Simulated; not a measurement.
**TaN: geometry relaxation (part 1 of 2)**

TaN (P-6m2, 2 atoms in the cell), computed with DFT rPW86-PBE + rVV10, scalar-relativistic, plane waves, PAW, spin-polarised.

The structure derives from an entry of the Crystallography Open Database. It belongs to a series of runs on one base structure; here: volume × 0.96. Figures and captions count atoms from 1; the log counts them from 0 in places.

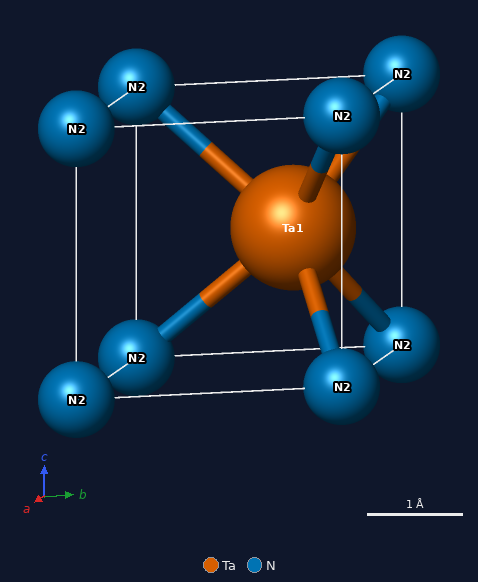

*The starting structure (ball-and-stick view of the cell of the calculation, seen slightly off an axis; atoms are numbered from 1 in the order of the input). An atom can appear more than once, as a periodic image.*

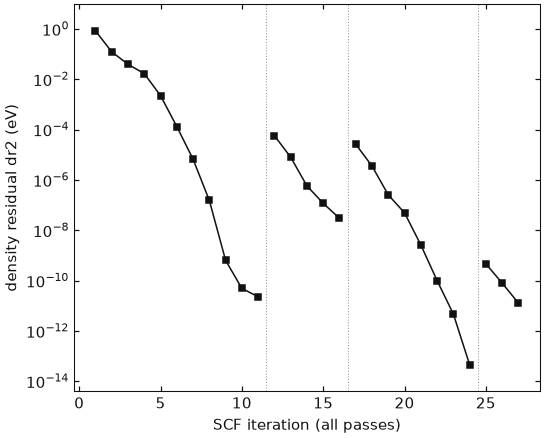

*Convergence of the self-consistent field: density residual dr2 against the SCF iteration. The dotted lines part the SCF passes of the relaxation: geometry steps, rejected trials and re-solves on a re-selected basis.*

The passes take 11, 5, 8 and 3 iterations.

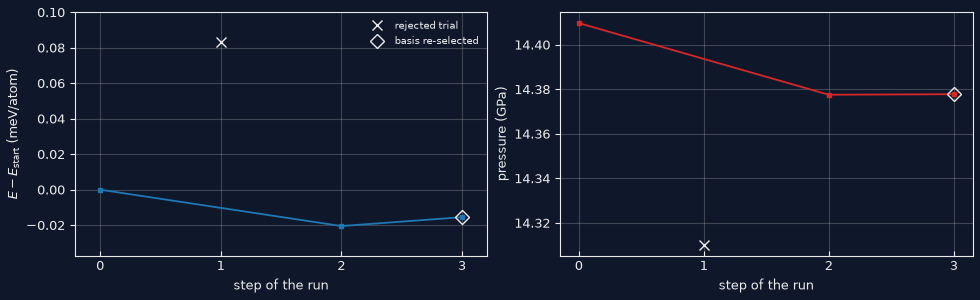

*Progress of the relaxation, step by step (the first geometry is step 0 here and step 1 in the log).*

No atom moves by more than 0.005 Å relative to the cell. The space group stays P-6m2 (No. 187). After 2 geometry steps the energy has fallen by next to nothing (0.0 meV per atom). All forces vanish by symmetry, so only the cell relaxes. Pressure: 14.41 GPa at the start and 14.38 GPa at the end. The line search rejected the trial step at point 1 (counted from 0) and went back. A last SCF at the same geometry on a re-selected plane-wave basis shifts the energy by +0.0 meV per atom.

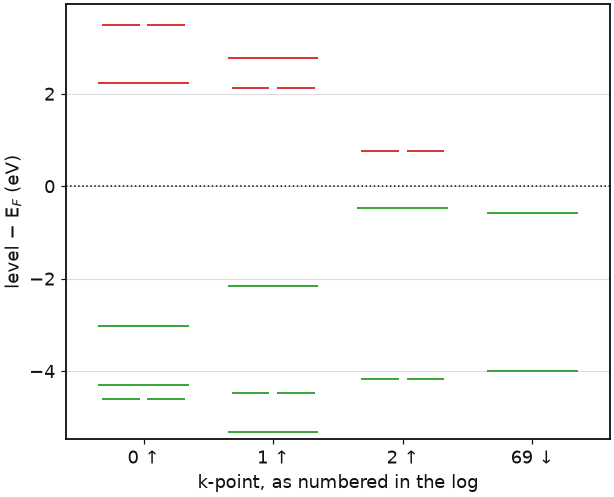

*Kohn–Sham levels near the Fermi level (dotted) at the few k-points that the log prints; levels within 0.02 eV of each other stand side by side.*

The system is metallic on the full mesh.

The input that produced these results follows, with the program's output.

Input file:
```yaml
crystal:
  lattice:
    - [2.9289499722, 0.0, 0.0]
    - [-1.4644749861, 2.5365450824, 0.0]
    - [0.0, 0.0, 2.8852433835]
  atoms:
    - { symbol: Ta, position: [0.3333333333, 0.6666666667, 0.5], spin: 0.05 }
    - { symbol: "N", position: [0.0, 0.0, 0.0] }
basis:
  ecutwfc: 420
  ecutrho_ratio: 4
kpoints:
  mp_grid: { grid: [10, 10, 8] }
hamiltonian:
  xc: { exchange: rpw86, correlation: pbe }
  dispersion: rvv10
scf:
  occupations: { method: gaussian, width: 0.05 }
output:
  forces: true
  stress: true
  eigenvalues: true
  populations: true
magnetization:
  spin_polarized: true
relax:
  f_tol: 0.01
  max_steps: 40
  cell: { stress_tol: 0.1, fix: [volume] }
```

Launch command:
```bash
dft run input.yaml --threads 4 --pin off --max-ram 8192MiB --backend cpu --events-out ev --progress --plain --runs-dir out
```

The program's output:
```
Engine: dft, aarch64-unknown-linux-gnu
Pseudopotentials: kind: paw
Pseudopotential: Ta, paw, valence charge 13, recommended cutoff 420 eV (normal), Ta.paw
Pseudopotential: N, paw, valence charge 5, recommended cutoff 420 eV (normal), N.paw
Functional definition: unnamed
  exchange = rpw86_x
  correlation = pbe_c + rvv10(6.3, 0.0093)
Crystal: 2 atoms, lattice volume = 21.436 Å³
Basis set: ecut = 420 eV, 405 PW (Γ), exchange–correlation on 40×40×40 points (8 copies of the dense FFT grid, shifted against one another)
Bands: 14, of which v1, the nominal top of the filled ones, is band 9 counted from 1 (8 counted from 0)
Symmetry: 12 space group operations
Space group: P-6m2 (ITA 187), of the structure as read, at distance tolerance 2.8e-5 Å
Magnetic group: BNS 187.209 (UNI 1439), of the structure as read, at distance tolerance 2.8e-5 Å
k-points: 70 of 800 (time reversal used)
Non-local potential: Ta, projectors of the file, l = 0: 3, l = 1: 2, l = 2: 2, l = 3: 1
Non-local potential: N, projectors of the file, l = 0: 2, l = 1: 2, l = 2: 1
PAW form: soft (Blöchl's): semilocal exchange-correlation on the pseudo side does not see the compensation charge
rVV10 density: all electrons in the spheres
PAW frozen core: Ta, regenerated for the run's functional, and the local potential with it (the file was generated under x = pbe(κ = 0.804, μ = 0.2195149727645171), c = pbe(β = 0.06672455060314922))
PAW frozen core: N, regenerated for the run's functional, and the local potential with it (the file was generated under x = pbe(κ = 0.804, μ = 0.2195149727645171), c = pbe(β = 0.06672455060314922))
PAW one-centre angular grid: Ta, 590 points (default); XC on 96 Gauss nodes
PAW one-centre angular grid: N, 110 points (default); XC on 64 Gauss nodes
Initial density: superposition of atomic densities (chi_scale 0.1, normalization cell, long waves kept (reshape's long-wave potential 0.00 eV rms))
Starting moments: Σ|m| = 0.05 μB on 1 of 2 sites
Initial wavefunctions: pseudopotential atomic-orbital guess
Functional: x = rpw86, c = pbe(β = 0.06672455060314922) + rvv10(b = 6.3, C = 0.0093)
SCF iter   1: F=—  HF=-10388.045330 eV  |F-HF|=—  |Δ(HF+E_count)|=         —  Δρ=3.28e-2 (↑3.28e-2 ↓3.27e-2)  dr2=8.30e-1  dr2_m=3.47e-4  M=0.002 μB ∫|m|=0.012 μB  β_m=0.30  ethr=3.10e-3  ⟨swp⟩=6.0  Hψ=9794  notcnv=0
Mixer restart at iter 1: flushing history
preconditioner: auto → none  [insulator: Δε(μ)=0.104 eV  Ē_g=12.383 eV  σ=0.050 eV  W_gap=0.53  n_scr=8 (ndim 8)  ℏωp=25.4 eV  f_vac=0.000  D(μ)=0.07/eV (n_scr^D=0)  ε∞_Penn≈5.2]
SCF iter   2: F=—  HF=-10387.797944 eV  |F-HF|=—  |Δ(HF+E_count)|=   2.47e-1  Δρ=1.75e-2 (↑1.75e-2 ↓1.73e-2)  dr2=1.22e-1  dr2_m=1.73e-4  M=0.002 μB ∫|m|=0.010 μB  β_m=0.35  ethr=3.10e-3  ⟨swp⟩=2.0  Hψ=3645  notcnv=0  defer=135
SCF iter   3: F=—  HF=-10387.833056 eV  |F-HF|=—  |Δ(HF+E_count)|=         —  Δρ=1.03e-2 (↑1.03e-2 ↓1.03e-2)  dr2=3.91e-2  dr2_m=9.56e-5  M=0.000 μB ∫|m|=0.003 μB  β_m=0.35  ethr=6.76e-4  ⟨swp⟩=2.0  Hψ=2439  notcnv=0  defer=135
Mixer restart at iter 3: flushing history
SCF iter   4: F=—  HF=-10387.852522 eV  |F-HF|=—  |Δ(HF+E_count)|=   1.95e-2  Δρ=6.78e-3 (↑6.75e-3 ↓6.78e-3)  dr2=1.66e-2  dr2_m=4.25e-5  M=0.000 μB ∫|m|=0.002 μB  β_m=0.66  ethr=2.17e-4  ⟨swp⟩=1.1  Hψ=1971  notcnv=0  defer=135
SCF iter   5: F=—  HF=-10387.875481 eV  |F-HF|=—  |Δ(HF+E_count)|=   2.30e-2  Δρ=1.61e-3 (↑1.61e-3 ↓1.52e-3)  dr2=2.22e-3  dr2_m=4.62e-7  M=0.000 μB ∫|m|=0.001 μB  β_m=0.54  ethr=9.22e-5  ⟨swp⟩=2.1  Hψ=3089  notcnv=0  defer=135
SCF iter   6: F=—  HF=-10387.874851 eV  |F-HF|=—  |Δ(HF+E_count)|=   6.30e-4  Δρ=4.33e-4 (↑3.69e-4 ↓4.33e-4)  dr2=1.31e-4  dr2_m=3.09e-7  M=0.000 μB ∫|m|=0.000 μB  β_m=0.56  ethr=1.24e-5  ⟨swp⟩=1.6  Hψ=2813  notcnv=0  defer=134
SCF iter   7: F=—  HF=-10387.874938 eV  |F-HF|=—  |Δ(HF+E_count)|=   8.75e-5  Δρ=1.14e-4 (↑8.48e-5 ↓1.14e-4)  dr2=6.63e-6  dr2_m=8.16e-8  M=0.000 μB ∫|m|=0.000 μB  β_m=0.73  ethr=7.28e-7  ⟨swp⟩=2.1  Hψ=2604  notcnv=0  defer=134
SCF iter   8: F=—  HF=-10387.874947 eV  |F-HF|=—  |Δ(HF+E_count)|=   8.37e-6  Δρ=1.94e-5 (↑1.10e-5 ↓1.94e-5)  dr2=1.52e-7  dr2_m=1.03e-8  M=0.000 μB ∫|m|=0.000 μB  β_m=0.80  ethr=3.68e-8  ⟨swp⟩=2.1  Hψ=2477  notcnv=0  defer=134
SCF iter   9: F=—  HF=-10387.874947 eV  |F-HF|=—  |Δ(HF+E_count)|=   2.24e-7  Δρ=3.20e-6 (↑2.28e-6 ↓3.20e-6)  dr2=6.31e-10  dr2_m=1.20e-9  M=0.000 μB ∫|m|=0.000 μB  β_m=0.83  ethr=8.45e-10  ⟨swp⟩=2.3  Hψ=2822  notcnv=0  defer=134
SCF iter  10: F=—  HF=-10387.874947 eV  |F-HF|=—  |Δ(HF+E_count)|=   1.43e-9  Δρ=1.01e-6 (↑1.01e-6 ↓9.15e-7)  dr2=4.86e-11  dr2_m=1.72e-10  M=0.000 μB ∫|m|=0.000 μB  β_m=0.91  ethr=3.51e-12  ⟨swp⟩=2.0  Hψ=3207  notcnv=0  defer=134
SCF iter  11: F=-10387.874947 eV  HF=-10387.874947 eV  |F-HF|=1.64e-11  |Δ(HF+E_count)|=  1.62e-10  Δρ=2.35e-7 (↑2.35e-7 ↓9.33e-8)  dr2=2.26e-11  dr2_m=1.87e-12  M=0.000 μB ∫|m|=0.000 μB  ethr=1.00e-12  ⟨swp⟩=5.7  Hψ=7261  notcnv=0
WARN: the starting moments were not kept: the SCF closed with an absolute magnetisation of 1.1e-6 μB, where they sum to 0.05 μB in size (1 site). That is at most 0.1 of that sum. Measured as dr2_m measures the in/out step, that magnetisation stands 5.1e-13 eV from none, at or under the dr2_threshold of 1.0e-7 eV: it is no larger than a step whose dr2_m would equal this threshold. The system may hold no moment; this SCF shows only that its start led to no more than that. To try another start: raise the starting moments (crystal.atoms[].spin, magnetization.per_species, magnetization.initial_magnetization, or on a non-collinear deck that types none of these the spinor_matrix: blocks that start its atoms; where the total moment is fixed, keep their sum and leave initial_magnetization as it is; typed ones take the place of any that the run laid by itself, positive ones on a crystal's lanthanoids without a Hubbard term where scf.initial_density.shell_occupations: [] is typed) or, if the notice of its spin-set hold's release reads "site moments contracting" or "site moments show no strong build", lengthen the hold (scf.mixing.spin_hold: { on: { confirm: 4 } }). Each may lead to a state that holds a moment. A second SCF, from the converged charge density, with the starting moments and any scf.initial_density.shell_occupations laid on it anew, would have followed, and was not run: the deck does not ask for one (magnetization.retry_lost_moments is false, the default). To let it run, set magnetization.retry_lost_moments: true and run the deck again, where that key's refused combinations let it; where memory then withholds it, that run's warning says so.
SCF 1 converged in 11 iterations: F = -10387.874947 eV  dr2 = 2.26e-11
  greatest PAW one-centre occupation: 0.999 electrons in one spin orbital (limit 2), on the Ta atom at site 0 (counted from 0), in its partial waves of l = 0
relax step   1: F+E_penalty+E_count = -10387.87494678 eV  Δ(F+E_penalty+E_count) = +0.000e0 eV  max|allowed force component| = 3.701e-17 eV/Å  Δτ_max = 0.0000 Å  P = +14.410 GPa  Ω = 21.436 Å³  fix = [volume]  reactions: volume +14.410 GPa  (11 SCF iters, dr2 threshold 1.00e-7 eV, accepted)
rVV10 density: all electrons in the spheres
Initial density: handed on by an earlier stage of this run
Starting moments: Σ|m| = 0.05 μB on 1 of 2 sites; this step starts from the density that it was given
Initial wavefunctions: those handed on with the density
iter 1 solved again at ethr=2.04e-7 eV; its pass at ethr=3.10e-3 eV (dr2=3.66e-5 eV) is discarded
```

Cost: the run behind this (2 atoms in its input) needed 5 s of wall time on 4 threads of Arm Neoverse V2, with a peak memory of 0.35 GiB. The host was shared with other jobs. The program was a development build.
